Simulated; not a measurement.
## Single-point calculation of ZnPt

- system: ZnPt (P4/mmm, 2 atoms in the cell)
- method: DFT, PBEsol, plane waves, PAW, no spin polarisation

The structure derives from an entry of the Crystallography Open Database.

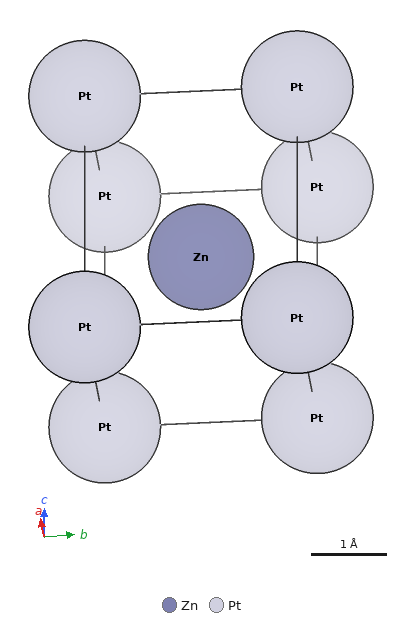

Fig. 1: The input geometry (spheres-only view of the cell of the calculation, seen at an oblique angle). An atom can appear more than once, as a periodic image.

Input file:
```yaml
crystal:
  lattice:
    - [2.8640012945, 0.0, 0.0]
    - [0.0, 2.8640012945, 0.0]
    - [0.0, 0.0, 3.5100015865]
  atoms:
    - { symbol: Zn, position: [0.5, 0.5, 0.5] }
    - { symbol: Pt, position: [0.0, 0.0, 0.0] }
basis:
  ecutwfc: "300 eV"
  ecutrho_ratio: 4
kpoints:
  mp_grid: { grid: [10, 10, 8], shift: [0.5, 0.5, 0.5] }
hamiltonian:
  xc: pbesol
scf:
  occupations: { method: gaussian, width: 0.05 }
output:
  forces: true
  stress: true
  write_density: true
  write_potential: true
  elf: true
  volumetric_format: npy
```

Machine: 4 threads of Arm Neoverse V1, 112 GiB of memory available, shared host.

Command:
```bash
dft run input.yaml --threads 4 --pin off --max-ram 9216MiB --backend cpu --events-out ev --progress --plain --runs-dir out
```

Log:
```
Warning: basis.ecutwfc = 300 eV is below the records' recommended 420 eV, and the density's cutoff is lower with it unless basis.ecutrho_ratio is high enough to keep the records' density cutoff: compare with a run at a higher cutoff
Warning: basis.ecutrho_ratio = 4 (ecutrho = 1200 eV) is below the records' recommended 1680 eV
Engine: dft, aarch64-unknown-linux-gnu
Pseudopotentials: kind: paw
Pseudopotential: Zn, paw, valence charge 12, recommended cutoff 420 eV (normal), Zn.paw
Pseudopotential: Pt, paw, valence charge 18, recommended cutoff 420 eV (normal), Pt.paw
Functional definition: PBEsol
  exchange = pbesol_x
  correlation = pbesol_c
Crystal: 2 atoms, lattice volume = 28.791 Å³
Basis set: ecut = 300 eV, 345 PW (Γ), exchange–correlation on 36×36×40 points (8 copies of the dense FFT grid, shifted against one another)
Bands: 19, of which v1, the nominal top of the filled ones, is band 15 counted from 1 (14 counted from 0)
Symmetry: 16 space group operations
Space group: P4/mmm (ITA 123), of the structure as read, at distance tolerance 3.1e-5 Å
k-points: 60 of 800
Non-local potential: Zn, projectors of the file, l = 0: 2, l = 1: 2, l = 2: 3, l = 3: 1
Non-local potential: Pt, projectors of the file, l = 0: 3, l = 1: 2, l = 2: 2, l = 3: 1
PAW form: soft (Blöchl's): semilocal exchange-correlation on the pseudo side does not see the compensation charge
PAW frozen core: Zn, regenerated for the run's functional, and the local potential with it (the file was generated under x = pbe(κ = 0.804, μ = 0.2195149727645171), c = pbe(β = 0.06672455060314922))
PAW frozen core: Pt, regenerated for the run's functional, and the local potential with it (the file was generated under x = pbe(κ = 0.804, μ = 0.2195149727645171), c = pbe(β = 0.06672455060314922))
PAW one-centre angular grid: Zn, 590 points (default); XC on 64 Gauss nodes
PAW one-centre angular grid: Pt, 590 points (default); XC on 64 Gauss nodes
Initial density: superposition of atomic densities (neutral atoms: chi_scale 0, normalization atom), corrected by the library's trained network
Initial wavefunctions: pseudopotential atomic-orbital guess
Functional: x = pbesol(κ = 0.804, μ = 0.12345679012345678), c = pbesol(β = 0.046)
SCF iter   1: F=—  HF=-15665.611575 eV  |F-HF|=—  |Δ(HF+E_count)|=         —  Δρ=1.23e-2  dr2=3.66e-2  ethr=1.77e-3  ⟨swp⟩=4.2  Hψ=4465  notcnv=0
preconditioner: auto → none  [metal: Δε(μ)=0.047 eV  Ē_g=11.632 eV  σ=0.050 eV  W_gap=0.48  n_scr=6 (ndim 8)  ℏωp=32.5 eV  f_vac=0.000  D(μ)=0.79/eV (n_scr^D=6)  sad-step TF]
SCF iter   2: F=—  HF=-15665.598178 eV  |F-HF|=—  |Δ(HF+E_count)|=   1.34e-2  Δρ=7.52e-3  dr2=1.93e-2  ethr=1.22e-4  ⟨swp⟩=2.0  Hψ=2496  notcnv=0  defer=8
SCF iter   3: F=—  HF=-15665.594595 eV  |F-HF|=—  |Δ(HF+E_count)|=   3.58e-3  Δρ=1.39e-3  dr2=1.60e-4  ethr=6.44e-5  ⟨swp⟩=2.2  Hψ=1673  notcnv=0  defer=8
SCF iter   4: F=—  HF=-15665.594519 eV  |F-HF|=—  |Δ(HF+E_count)|=   7.52e-5  Δρ=5.62e-4  dr2=3.38e-5  ethr=5.32e-7  ⟨swp⟩=2.0  Hψ=1641  notcnv=0  defer=8
SCF iter   5: F=—  HF=-15665.594509 eV  |F-HF|=—  |Δ(HF+E_count)|=   1.05e-5  Δρ=6.08e-5  dr2=3.61e-7  ethr=1.13e-7  ⟨swp⟩=2.1  Hψ=1780  notcnv=0  defer=8
SCF iter   6: F=-15665.594509 eV  HF=-15665.594509 eV  |F-HF|=2.72e-9  |Δ(HF+E_count)|=   9.82e-8  Δρ=6.42e-6  dr2=8.17e-9  ethr=3.33e-10  ⟨swp⟩=8.2  Hψ=7092  notcnv=0
SCF 1 converged in 6 iterations: F = -15665.594509 eV  dr2 = 8.17e-9
  greatest PAW one-centre occupation: 1.000 electrons in one spin orbital (limit 2), on the Pt atom at site 1 (counted from 0), in its partial waves of l = 0
SCF converged after 6 iterations
Free energy (F): -15665.594509 eV
Harris-Foulkes:  -15665.594509 eV  (|F-HF|=2.72e-9)
Internal energy: -15665.593357 eV  (E = F + TS)
E sigma→0 (E₀):  -15665.593933 eV
Entropy (-TS):   -0.001152 eV (-0.576 meV/atom)
Fermi energy:    17.677492 eV
--- Per-component energies (eV) ---
  E_band       = -93.563785
  E_kinetic    = 772.155603
  E_local      = -3008.303601  (includes V_loc(G=0)·N_el)
  E_nonlocal   = 818.438768
  E_hartree    = 1185.922528
  E_xc         = -397.327065
  E_vxc        = -356.642706  (∫ρ·V_xc dr)
  E_paw        = -11108.506134  (= ΣΔE_a)
  E_vpaw       = -691.056076  (= ΣTr[D̂ρ^β])
  E_aug_tail   = -0.000478  (compensation charges beyond the density's cutoff)
  E_ewald      = -3929.057314
  E_core_change = 1.084336  (= ΣΔE_core)
  E_smearing   = -0.001152  (= −TS)
  E_closure    = -0.000000  (closes the sum)
  Σ components = -15665.594509   (vs F -15665.594509, Δ=0.00e0)
--- Forces (eV/Å), atoms counted from 1 ---
  atom   1  Zn     0.00000000    -0.00000000     0.00000000
  atom   2  Pt     0.00000000     0.00000000     0.00000000
  max |Σ_I F_I| component: 4.10e-29 eV/Å
--- Stress (GPa, compression-positive) ---
       -5.142351       0.000000       0.000000
        0.000000      -5.142351       0.000000
        0.000000       0.000000      -3.961694
  P = ⅓ Tr σ = -4.7488 GPa (-47.488 kbar)
--- Band table (eV; the first three rows and the last of 60) ---
  k-point 0: bands = ["-80.6118", "-34.7585", "-34.6959", "-34.6959", "7.5144", "10.0123", "10.0498", "10.7266", "10.7498", "10.9543", "13.1974", "13.7718", "15.9852", "16.1653", "16.7040", "20.1956", "25.6149", "25.9059", "27.4148"]
  k-point 1: bands = ["-80.6117", "-34.7597", "-34.6939", "-34.6930", "7.9604", "10.1159", "10.1221", "10.7542", "10.7742", "10.9681", "13.1250", "13.5757", "15.7347", "15.9079", "16.7045", "18.5377", "26.5911", "26.7438", "29.7405"]
  k-point 2: bands = ["-80.6117", "-34.7659", "-34.6930", "-34.6920", "8.7971", "10.2263", "10.2534", "10.7958", "10.8180", "10.9830", "12.9924", "13.0174", "15.4685", "15.5606", "16.6818", "16.9610", "28.0055", "28.1126", "31.1660"]
  k-point 59: bands = ["-80.5985", "-34.8461", "-34.8458", "-34.7375", "10.2758", "10.4407", "10.4567", "10.9756", "11.1802", "12.2193", "12.6627", "12.8359", "16.3780", "17.6537", "20.6000", "21.3198", "22.7917", "23.0050", "25.0620"]
```

File rho_z.tsv:
```
# z_ang	rho[e/angstrom^3]
# format = dft-planar-average/11
# lattice	2.864001294	0.000000000	0.000000000
# lattice	0.000000000	2.864001294	0.000000000
# lattice	0.000000000	0.000000000	3.510001587
# sites	2
# site	30	1.432000647	1.432000647	1.755000793
# site	78	0.000000000	0.000000000	0.000000000
0.000000	1.929098e0
0.175500	1.796189e0
0.351000	1.440194e0
0.526500	9.972234e-1
0.702000	6.241729e-1
0.877500	4.221888e-1
1.053000	3.723249e-1
1.228501	4.611207e-1
1.404001	8.163639e-1
1.579501	1.533276e0
1.755001	1.984786e0
1.930501	1.533276e0
2.106001	8.163639e-1
2.281501	4.611207e-1
2.457001	3.723249e-1
2.632501	4.221888e-1
2.808001	6.241729e-1
2.983501	9.972234e-1
3.159001	1.440194e0
3.334502	1.796189e0
```

File v_z.tsv:
```
# z_ang	v_es[eV]	v_tot[eV]
# format = dft-planar-average/11
# xc	pbesol
# density_cutoff_ev	1200
# datasets	Zn=:simpson_from_first_knot:soft:shift=-765113	Pt=:simpson_from_first_knot:soft:shift=-937721
# lattice	2.864001294	0.000000000	0.000000000
# lattice	0.000000000	2.864001294	0.000000000
# lattice	0.000000000	0.000000000	3.510001587
# sites	2
# site	30	1.432000647	1.432000647	1.755000793
# site	78	0.000000000	0.000000000	0.000000000
0.000000	-1.240834e0	-1.681547e1
0.175500	-2.024838e-1	-1.553141e1
0.351000	2.719117e0	-1.191355e1
0.526500	6.845982e0	-6.760389e0
0.702000	1.118851e1	-1.348876e0
0.877500	1.385158e1	2.152231e0
1.053000	1.360417e1	2.224017e0
1.228501	1.185498e1	1.124284e-1
1.404001	9.905229e0	-2.481314e0
1.579501	8.414454e0	-4.476879e0
1.755001	7.871291e0	-5.217598e0
1.930501	8.414454e0	-4.476879e0
2.106001	9.905229e0	-2.481314e0
2.281501	1.185498e1	1.124284e-1
2.457001	1.360417e1	2.224017e0
2.632501	1.385158e1	2.152231e0
2.808001	1.118851e1	-1.348876e0
2.983501	6.845982e0	-6.760389e0
3.159001	2.719117e0	-1.191355e1
3.334502	-2.024838e-1	-1.553141e1
```

Results in brief:

| quantity | value |
| --- | --- |
| outcome | converged |
| space group (tolerance 0.01 Å) | P4/mmm (123) |
| electrons treated | 30 |
| free energy | −15665.5945 eV |
| Fermi energy | 17.677 eV |
| pressure | −4.75 GPa |
| largest force (length of the vector) | under 0.001 eV/Å |
| wall time | 0.75 s (CPU time 2.2 s) |
| peak memory | 0.3 GiB |

Notes:

Settings chosen away from the usual ones: basis.ecutwfc = "300 eV", kpoints.mp_grid.grid = [10, 10, 8], kpoints.mp_grid.shift = [0.5, 0.5, 0.5]. These settings are looser than, or depart from, a standard set-up, so the numbers are not reference values for this system. Warnings of the run: the cutoff is below the recommended one. Spin–orbit coupling is left out, which matters for Pt.
